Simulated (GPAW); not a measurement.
Two runs for the Ge K edge of atom 1 in Cu2GeS3 (Cc). Run A: GPAW, LDA, excited-electron core hole (neutral cell), 12-atom cell with 6.4 Å between holes, 3×3×3 k points, dipole transitions, Gaussian full width 1.96 eV up to 4 eV, rising linearly to 3.5 eV at 25 eV. Run B has a fault in its input.

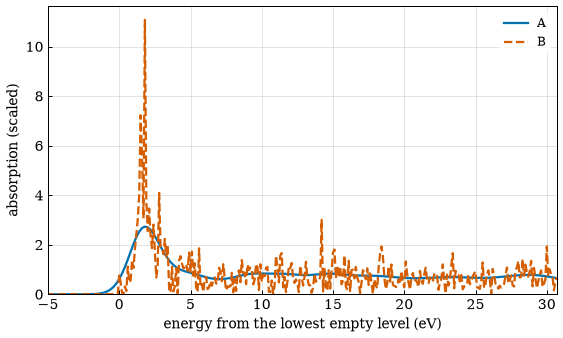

Energy from the lowest empty level; intensity scaled to a mean of 1 over the first 20 eV.

**Question.** What went wrong in run B?

The broadening is far too small for the k mesh. Against the first run the r.m.s. difference is 89 %. The highest intensity below 24 eV goes from 1.8 eV (2.73) to 1.8 eV (11.07). Other settings could leave a like mark; this is the one that was changed.

Run times and hardware (GPAW, LDA, Cu2GeS3, 12 atoms, k-mesh 3×3×3, cutoff 430 eV), all on 4 MPI ranks of Intel Xeon Platinum 8488C (Sapphire Rapids), shared host:

| run | spectrum's k-mesh | empty bands | core hole | wall time |
| --- | --- | --- | --- | --- |
| SCF | – | – | – | 23 s |
| core-level spectrum | 3×3×3 | 133 | XCH | 58 s |
| core-level spectrum (altered settings) | 3×3×3 | 133 | XCH | 57 s |

[Hosts, paths, dates, database ids (printed as entryN), source tags and the programs' standing remarks are cut or masked in the printed files.]

[Lists of maxima count a maximum above −3 eV only where it reaches 4 % of the highest in the window and stands out from its surroundings by 2 % of it (1.5 % where it reaches 55 %); shoulders and weaker maxima are passed over, and of the rest the first, up to two pre-edge ones and the few strongest are named.]
